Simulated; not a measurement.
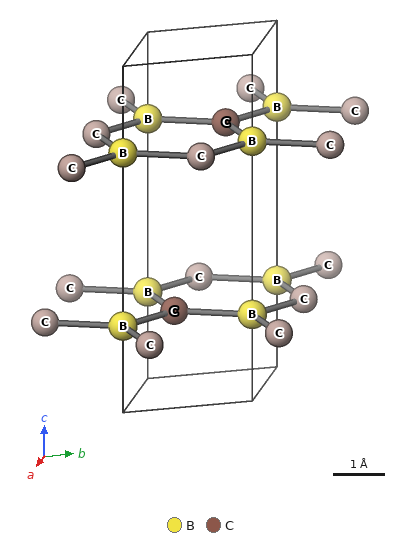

The structure (ball-and-stick view of the cell of the calculation, seen slightly off an axis; neighbours outside the cell are drawn fainter). An atom can appear more than once, as a periodic image. Near neighbours in the periodic cell (some may lie outside the picture): B has 3 C at 1.58 Å; C has 3 B at 1.58 Å.

BC: single-point calculation

System: BC (4 atoms in the cell).
Method: DFT PBE+D3(BJ), scalar-relativistic, plane waves, PAW, spin-polarised.

The structure was made by a generator, so it may or may not be a known phase.

## The input
```yaml
crystal:
  lattice:
    - [2.73782817, 0.0, 0.0]
    - [-1.36891409, 2.37102875, 0.0]
    - [0.0, 0.0, 7.14]
  atoms:
    - { symbol: B, position: [0.0, 0.0, 0.75] }
    - { symbol: B, position: [0.0, 0.0, 0.25] }
    - { symbol: C, position: [0.33333333, 0.66666667, 0.75], spin: 1.0 }
    - { symbol: C, position: [0.66666667, 0.33333333, 0.25], spin: 1.0 }
basis:
  ecutwfc: 420
kpoints:
  mp_grid: { grid: [6, 6, 4] }
hamiltonian:
  xc: pbe
  dispersion: d3bj
scf:
  occupations: { method: gaussian, width: 0.1 }
  lower_state_search: "off"
output:
  forces: true
  stress: true
  eigenvalues: true
  populations: true
magnetization:
  spin_polarized: true
```

Hardware: 1 thread of Intel Xeon @ 2.50GHz (Skylake/Cascade Lake), 189 GiB of memory available, shared host.

Launched with:
```bash
dft run input.yaml --threads 1 --pin off --max-ram 2560MiB --backend cpu --events-out ev --progress --plain --runs-dir out
```

## The program's output
```
Engine: dft, x86_64-unknown-linux-gnu
Pseudopotentials: kind: paw
Pseudopotential: B, paw, valence charge 3, recommended cutoff 420 eV (normal), B.paw
Pseudopotential: C, paw, valence charge 4, recommended cutoff 420 eV (normal), C.paw
Functional definition: PBE
  parameter kappa = 0.804
  parameter beta = 0.06672455060314922
  exchange = pbe_x(kappa = kappa, mu = beta*pi^2/3)
  correlation = pbe_c(beta = beta)
Crystal: 4 atoms, lattice volume = 46.349 Å³
Basis set: ecut = 420 eV, 881 PW (Γ), exchange–correlation on 40×40×96 points (8 copies of the dense FFT grid, shifted against one another)
Bands: 12, of which v1, the nominal top of the filled ones, is band 7 counted from 1 (6 counted from 0)
Symmetry: 24 space group operations
Space group: P63/mmc (ITA 194), of the structure as read, at distance tolerance 3.6e-5 Å
Magnetic group: BNS 194.263 (UNI 1493), of the structure as read, at distance tolerance 3.6e-5 Å
k-points: 21 of 144
Non-local potential: B, projectors of the file, l = 0: 2, l = 1: 2, l = 2: 1
Non-local potential: C, projectors of the file, l = 0: 2, l = 1: 2, l = 2: 1
PAW form: soft (Blöchl's): semilocal exchange-correlation on the pseudo side does not see the compensation charge
PAW one-centre angular grid: B, 110 points (default); XC on 64 Gauss nodes
PAW one-centre angular grid: C, 110 points (default); XC on 64 Gauss nodes
Initial density: superposition of atomic densities (chi_scale 0.1, normalization cell)
Starting moments: Σ|m| = 2 μB on 2 of 4 sites
Initial wavefunctions: pseudopotential atomic-orbital guess
Functional: x = pbe(κ = 0.804, μ = 0.2195149727645171), c = pbe(β = 0.06672455060314922)
SCF iter   1: F=—  HF=-813.969752 eV  |F-HF|=—  |Δ(HF+E_count)|=         —  Δρ=8.07e-2 (↑5.08e-2 ↓8.07e-2)  dr2=6.64e0  dr2_m=3.59e-1  M=0.436 μB ∫|m|=0.531 μB  β_m=0.30  ethr=3.10e-3  ⟨swp⟩=5.4  Hψ=2776  notcnv=0
preconditioner: auto → none  [metal: Δε(μ)=0.102 eV  Ē_g=12.937 eV  σ=0.100 eV  W_gap=0.43  n_scr=4 (ndim 8)  ℏωp=20.4 eV  f_vac=0.000  D(μ)=1.41/eV (n_scr^D=4)  sad-step TF]
SCF iter   2: F=—  HF=-813.066179 eV  |F-HF|=—  |Δ(HF+E_count)|=   9.04e-1  Δρ=5.84e-2 (↑3.83e-2 ↓5.84e-2)  dr2=3.87e0  dr2_m=1.94e-1  M=0.396 μB ∫|m|=0.456 μB  β_m=0.30  ethr=3.10e-3  ⟨swp⟩=3.0  Hψ=1245  notcnv=0  defer=27
SCF iter   3: F=—  HF=-811.615146 eV  |F-HF|=—  |Δ(HF+E_count)|=    1.45e0  Δρ=2.08e-2 (↑2.08e-2 ↓1.42e-2)  dr2=1.29e-1  dr2_m=8.75e-2  M=0.470 μB ∫|m|=0.480 μB  β_m=0.30  ethr=3.10e-3  ⟨swp⟩=3.4  Hψ=1277  notcnv=0  defer=26
SCF iter   4: F=—  HF=-811.679829 eV  |F-HF|=—  |Δ(HF+E_count)|=   6.47e-2  Δρ=1.30e-2 (↑1.14e-2 ↓1.30e-2)  dr2=4.43e-2  dr2_m=5.77e-2  M=0.396 μB ∫|m|=0.410 μB  β_m=0.30  ethr=9.25e-4  ⟨swp⟩=2.3  Hψ=952  notcnv=0  defer=33
SCF iter   5: F=—  HF=-811.711127 eV  |F-HF|=—  |Δ(HF+E_count)|=   3.13e-2  Δρ=8.58e-3 (↑8.58e-3 ↓8.20e-3)  dr2=1.35e-2  dr2_m=2.64e-2  M=0.411 μB ∫|m|=0.413 μB  β_m=0.30  ethr=3.16e-4  ⟨swp⟩=2.1  Hψ=988  notcnv=0  defer=33
SCF iter   6: F=—  HF=-811.720913 eV  |F-HF|=—  |Δ(HF+E_count)|=   9.79e-3  Δρ=7.13e-3 (↑6.23e-3 ↓7.13e-3)  dr2=4.39e-3  dr2_m=1.81e-2  M=0.387 μB ∫|m|=0.390 μB  β_m=0.30  ethr=9.64e-5  ⟨swp⟩=2.2  Hψ=879  notcnv=0  defer=31
SCF iter   7: F=—  HF=-811.726878 eV  |F-HF|=—  |Δ(HF+E_count)|=   5.97e-3  Δρ=4.83e-3 (↑4.83e-3 ↓4.73e-3)  dr2=1.03e-4  dr2_m=9.69e-3  M=0.386 μB ∫|m|=0.388 μB  β_m=0.30  ethr=3.13e-5  ⟨swp⟩=2.2  Hψ=866  notcnv=0  defer=31
Mixer restart at iter 7: flushing history
spin-set hold released at iteration 7 (site moments contracting): the magnetisation degrees of freedom join the quasi-Newton model from the next iteration; the mixer history was flushed
SCF iter   8: F=—  HF=-811.730966 eV  |F-HF|=—  |Δ(HF+E_count)|=   4.09e-3  Δρ=3.71e-3 (↑3.71e-3 ↓3.69e-3)  dr2=2.02e-5  dr2_m=5.80e-3  M=0.381 μB ∫|m|=0.382 μB  β_m=0.65  ethr=7.36e-7  ⟨swp⟩=2.0  Hψ=761  notcnv=0  defer=31
SCF iter   9: F=—  HF=-811.737855 eV  |F-HF|=—  |Δ(HF+E_count)|=   6.89e-3  Δρ=8.85e-4 (↑8.85e-4 ↓7.66e-4)  dr2=3.13e-5  dr2_m=2.81e-4  M=0.321 μB ∫|m|=0.322 μB  β_m=0.80  ethr=1.44e-7  ⟨swp⟩=3.0  Hψ=1043  notcnv=0  defer=31
SCF iter  10: F=—  HF=-811.738416 eV  |F-HF|=—  |Δ(HF+E_count)|=   5.61e-4  Δρ=3.71e-4 (↑3.18e-4 ↓3.71e-4)  dr2=1.34e-5  dr2_m=4.76e-5  M=0.284 μB ∫|m|=0.285 μB  β_m=0.90  ethr=1.44e-7  ⟨swp⟩=3.3  Hψ=1016  notcnv=0  defer=31
SCF iter  11: F=—  HF=-811.738510 eV  |F-HF|=—  |Δ(HF+E_count)|=   9.40e-5  Δρ=3.61e-4 (↑3.61e-4 ↓2.77e-4)  dr2=1.83e-5  dr2_m=3.95e-5  M=0.272 μB ∫|m|=0.273 μB  β_m=0.95  ethr=9.57e-8  ⟨swp⟩=2.2  Hψ=799  notcnv=0  defer=31
SCF iter  12: F=—  HF=-811.738678 eV  |F-HF|=—  |Δ(HF+E_count)|=   1.67e-4  Δρ=1.91e-4 (↑1.88e-4 ↓1.91e-4)  dr2=4.98e-6  dr2_m=1.40e-5  M=0.241 μB ∫|m|=0.241 μB  β_m=0.97  ethr=9.57e-8  ⟨swp⟩=2.9  Hψ=900  notcnv=0  defer=31
SCF iter  13: F=—  HF=-811.738779 eV  |F-HF|=—  |Δ(HF+E_count)|=   1.02e-4  Δρ=1.10e-4 (↑1.10e-4 ↓8.76e-5)  dr2=6.33e-6  dr2_m=2.82e-6  M=0.203 μB ∫|m|=0.204 μB  β_m=0.87  ethr=3.55e-8  ⟨swp⟩=3.4  Hψ=1040  notcnv=0  defer=31
SCF iter  14: F=—  HF=-811.738799 eV  |F-HF|=—  |Δ(HF+E_count)|=   1.98e-5  Δρ=7.93e-5 (↑6.45e-5 ↓7.93e-5)  dr2=5.04e-7  dr2_m=2.09e-6  M=0.186 μB ∫|m|=0.186 μB  β_m=0.94  ethr=3.55e-8  ⟨swp⟩=2.3  Hψ=811  notcnv=0  defer=31
SCF iter  15: F=—  HF=-811.738815 eV  |F-HF|=—  |Δ(HF+E_count)|=   1.56e-5  Δρ=4.43e-5 (↑4.43e-5 ↓4.03e-5)  dr2=1.52e-8  dr2_m=7.58e-7  M=0.159 μB ∫|m|=0.159 μB  β_m=0.41  ethr=7.14e-10  ⟨swp⟩=5.6  Hψ=3397  notcnv=0
SCF iter  16: F=—  HF=-811.738818 eV  |F-HF|=—  |Δ(HF+E_count)|=   3.89e-6  Δρ=2.18e-5 (↑1.37e-5 ↓2.18e-5)  dr2=1.01e-7  dr2_m=1.08e-7  M=0.135 μB ∫|m|=0.136 μB  β_m=0.83  ethr=1.09e-10  ⟨swp⟩=7.1  Hψ=2910  notcnv=0
iter 17 did not close the SCF: its close was put off for a magnetic moment that had not settled (scf_convergence_deferred on its scf_iter line)
SCF iter  17: F=-811.738818 eV  HF=-811.738818 eV  |F-HF|=2.46e-8  |Δ(HF+E_count)|=   3.95e-7  Δρ=7.72e-6 (↑7.72e-6 ↓6.65e-6)  dr2=8.39e-9  dr2_m=2.03e-8  M=0.126 μB ∫|m|=0.126 μB  β_m=0.87  ethr=1.09e-10  ⟨swp⟩=2.6  Hψ=2219  notcnv=0
iter 18 did not close the SCF: its close was put off for a magnetic moment that had not settled (scf_convergence_deferred on its scf_iter line)
SCF iter  18: F=-811.738818 eV  HF=-811.738818 eV  |F-HF|=5.95e-9  |Δ(HF+E_count)|=   3.28e-7  Δρ=6.31e-6 (↑6.31e-6 ↓5.00e-6)  dr2=7.02e-9  dr2_m=1.19e-8  M=0.129 μB ∫|m|=0.129 μB  β_m=0.93  ethr=5.99e-11  ⟨swp⟩=1.7  Hψ=1941  notcnv=0
iter 19 did not close the SCF: its close was put off for a magnetic moment that had not settled (scf_convergence_deferred on its scf_iter line)
SCF iter  19: F=-811.738819 eV  HF=-811.738819 eV  |F-HF|=1.23e-9  |Δ(HF+E_count)|=   2.02e-7  Δρ=4.18e-6 (↑4.18e-6 ↓2.94e-6)  dr2=3.91e-9  dr2_m=4.51e-9  M=0.132 μB ∫|m|=0.133 μB  β_m=0.97  ethr=5.01e-11  ⟨swp⟩=1.4  Hψ=1897  notcnv=0
iter 20 did not close the SCF: its close was put off for a magnetic moment that had not settled (scf_convergence_deferred on its scf_iter line)
SCF iter  20: F=-811.738819 eV  HF=-811.738819 eV  |F-HF|=5.16e-11  |Δ(HF+E_count)|=   9.06e-8  Δρ=6.88e-7 (↑6.88e-7 ↓5.11e-7)  dr2=8.50e-11  dr2_m=1.34e-10  M=0.136 μB ∫|m|=0.136 μB  β_m=0.98  ethr=2.79e-11  ⟨swp⟩=1.4  Hψ=1897  notcnv=0
SCF iter  21: F=-811.738819 eV  HF=-811.738819 eV  |F-HF|=5.68e-13  |Δ(HF+E_count)|=   2.35e-9  Δρ=7.54e-8 (↑7.54e-8 ↓5.46e-8)  dr2=1.71e-12  dr2_m=1.41e-12  M=0.137 μB ∫|m|=0.137 μB  ethr=1.00e-12  ⟨swp⟩=1.0  Hψ=1704  notcnv=0
SCF 1 converged in 21 iterations: F = -811.738819 eV  dr2 = 1.71e-12
  greatest PAW one-centre occupation: 0.679 electrons in one spin orbital (limit 2), on the C atom at site 3 (counted from 0), in its partial waves of l = 0
```

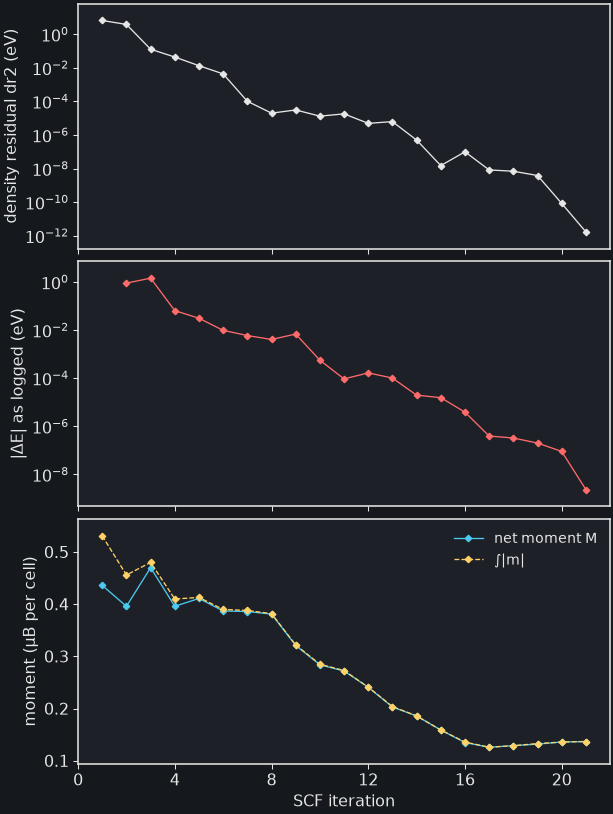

Convergence of the self-consistent field: density residual dr2, size of the energy change and magnetic moment against the SCF iteration. The residual comes down, with one marked jump up, by a factor of about 7, at step 16. The net moment goes from 0.4 to 0.1 μB per cell.

```
SCF converged after 21 iterations
Magnetization: 0.1366 μB (7.0683 up, 6.9317 down)
Absolute magnetization: 0.1368 μB (∫|ρ↑−ρ↓|, with the PAW one-centre terms)
Spin contamination: 0.0001 ħ² per cell (⟨S²⟩ above its minimum at these occupations)
Per-site moments (μB) at R_I (Å): [(0.007656654314754477, 0.6520329057572908), (0.007656654314754473, 0.6520329057572908), (0.023242881666330668, 0.6520329057572908), (0.02324288166633063, 0.6520329057572908)]
Free energy (F): -811.738819 eV
Harris-Foulkes:  -811.738819 eV  (|F-HF|=5.68e-13)
Internal energy: -811.717943 eV  (E = F + TS)
E sigma→0 (E₀):  -811.728381 eV
Entropy (-TS):   -0.020876 eV (-5.219 meV/atom)
Fermi energy:    2.709572 eV
--- Per-component energies (eV) ---
  E_band       = -34.030068
  E_kinetic    = 265.937709
  E_local      = -433.850740  (includes V_loc(G=0)·N_el)
  E_nonlocal   = 79.233513
  E_hartree    = 130.838756
  E_xc         = -156.060812
  E_vxc        = -189.335188  (∫ρ·V_xc dr)
  E_paw        = -354.900927  (= ΣΔE_a)
  E_vpaw       = -17.692907  (= ΣTr[D̂ρ^β])
  E_aug_tail   = 0.000008  (compensation charges beyond the density's cutoff)
  E_ewald      = -342.388281
  E_disp       = -0.527169  (pairwise vdW)
  E_smearing   = -0.020876  (= −TS)
  E_closure    = 0.000000  (closes the sum)
  Σ components = -811.738819   (vs F -811.738819, Δ=0.00e0)
--- Forces (eV/Å), atoms counted from 1 ---
  atom   1  B     -0.00000000    -0.00000000     0.00000000
  atom   2  B      0.00000000     0.00000000    -0.00000000
  atom   3  C      0.00000000     0.00000000    -0.00000000
  atom   4  C      0.00000000    -0.00000000     0.00000000
  max |Σ_I F_I| component: 1.67e-16 eV/Å
--- Stress (GPa, compression-positive) ---
      -13.954168       0.000000      -0.000000
        0.000000     -13.954168       0.000000
       -0.000000       0.000000      -0.718493
  P = ⅓ Tr σ = -9.5423 GPa (-95.423 kbar)
--- Band table (eV; the first three rows and the last of 42) ---
  k-point 0 ↑: bands = ["-10.5279", "-10.1819", "-1.6444", "0.4370", "3.4706", "3.4706", "3.4836", "3.4836", "8.5963", "13.2516", "13.2516", "13.2642"]
  k-point 1 ↑: bands = ["-10.4810", "-10.2368", "-1.3909", "0.0565", "3.4719", "3.4719", "3.4810", "3.4810", "9.2847", "12.6750", "13.2526", "13.2526"]
  k-point 2 ↑: bands = ["-10.3629", "-10.3629", "-0.7258", "-0.7258", "3.4765", "3.4765", "3.4765", "3.4765", "10.9284", "10.9284", "13.2562", "13.2562"]
  k-point 20 ↓: bands = ["-6.1392", "-6.1392", "-2.8410", "-2.8410", "-2.4736", "-2.4736", "4.4974", "4.4974", "6.8758", "6.8758", "13.6103", "13.6103"]
--- Löwdin populations: 4 sites ---
  site symbol       q [e]    m [muB]
     0      B      2.8281     0.0189
     1      B      2.8281     0.0189
     2      C      4.1199     0.0491
     3      C      4.1199     0.0491
  spilling = 0.007427 (of n_electrons = 14.000000)
```

## File populations.tsv
```
# site	symbol	l	j	q_up	q_dn
# orbitals = lowdin
# n_electrons = 14.000000
# spilling = 0.007427
0	B	0_2S	-	0.366768	0.367365
0	B	1_2P	-	1.056736	1.037251
1	B	0_2S	-	0.366768	0.367365
1	B	1_2P	-	1.056736	1.037251
2	C	0_2S	-	0.535481	0.534432
2	C	1_2P	-	1.549007	1.500972
3	C	0_2S	-	0.535481	0.534432
3	C	1_2P	-	1.549007	1.500972
```

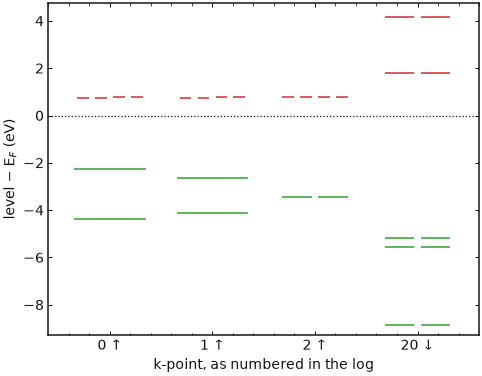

Kohn–Sham levels near the Fermi level (dotted) at the few k-points that the log prints; levels within 0.02 eV of each other stand side by side. The system is metallic on the full mesh.

## Results in brief

```json
{"quantity": "outcome", "value": "converged"}
{"quantity": "space group (tolerance 0.01 Å)", "value": "P6₃/mmc (194)"}
{"quantity": "electrons treated", "value": "14"}
{"quantity": "free energy", "value": "−811.7388 eV"}
{"quantity": "Fermi energy", "value": "2.710 eV"}
{"quantity": "gap on the k-point mesh", "value": "none (metallic)"}
{"quantity": "net moment of the cell", "value": "0.14 μB"}
{"quantity": "integrated absolute moment", "value": "0.14 μB"}
{"quantity": "pressure", "value": "−9.54 GPa"}
{"quantity": "largest force (length of the vector)", "value": "under 0.001 eV/Å"}
{"quantity": "wall time", "value": "7.5 s"}
{"quantity": "peak memory", "value": "0.31 GiB"}
```
